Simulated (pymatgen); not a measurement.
# Fe₂CoO₄: X-ray powder diffraction

Fe₂CoO₄ in the cubic space group Fd3̄m, with a = 8.446 Å (computed by DFT). This is a computed pattern, not a measured one: kinematic X-ray intensities for X-rays of 0.1173 Å from 0° to 7°, with the atoms at rest and neutral spherical atoms. Lines under 1 % of the strongest are left out.

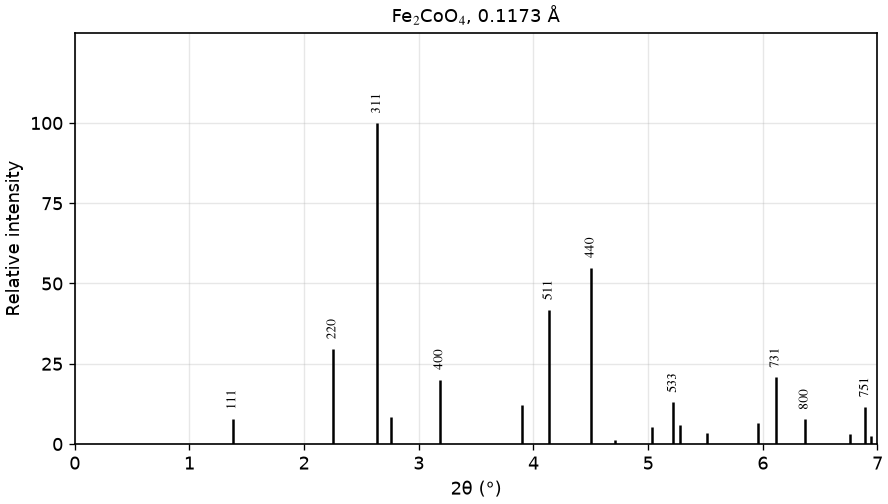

The strongest line is (311) at 2θ = 2.64°, which by Bragg's law belongs to a spacing of 2.547 Å. The next strongest, (440) at 4.50°, reaches 55 % of it. The first line, (111) at 1.38°, comes from the widest-spaced planes that reflect noticeably, 4.877 Å apart. In a cubic cell a = d√(h² + k² + l²); (440) at 4.50° has d = 1.4931 Å and so gives a = 1.4931 × √32 = 8.446 Å. All indices of a line are either even or odd throughout, as face centring demands.

The run (pymatgen, X-ray powder pattern, Fe2CoO4) took 1.3 s on 1 thread of Arm Neoverse V2, shared host.
